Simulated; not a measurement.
# Density of states of Al₂Cu

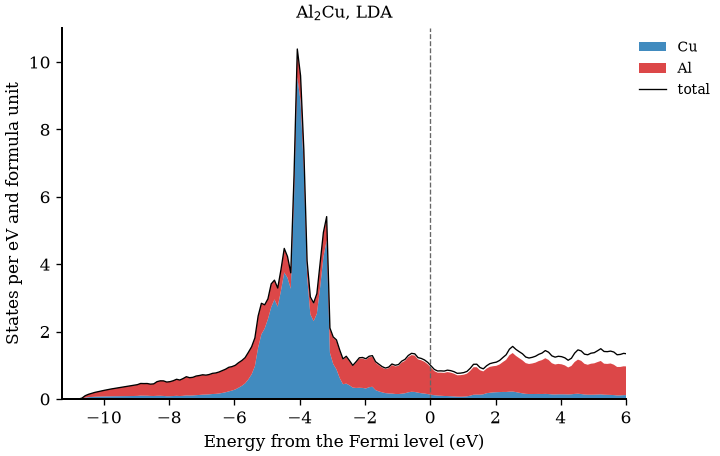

Khatyrkite (Al₂Cu) (space group I4/mcm, No. 140); a = 6.067 Å and c = 4.877 Å. Computed with LDA (a plane-wave cutoff of 420 eV and 10 × 10 × 10 k-points); the density of states was taken on 16 × 16 × 16 k-points. Zero is the Fermi level. Much of the empty weight without a curve is what the projection leaves unassigned; the run counts them as Cu 4p, though other empty shells have a part in them.

At the Fermi level the density of states is 1.0 states per eV and formula unit, a mix of Al 3p (59 %) and Al 3s (23 %). From the Fermi level filled states run without a break down to −10.7 eV; the lowest 1 eV of this range is a mix of Al 3s (43 %), Cu 4s (31 %) and Al 3p (26 %). The highest peak of filled states in the plot, at about −4.1 eV, is mainly Cu 3d (89 %). In the bands from −10.7 to −0.1 eV the Cu 3d states hold 9.7 electrons per atom, on average at −4.0 eV.

Measured cost: 43 s on 2 threads of AMD EPYC 7R43 (Zen 3), shared host (SCF, bands and DOS, LDA, Al2Cu, 6 atoms, k-mesh 10×10×10, cutoff 420 eV, dense mesh 16×16×16).
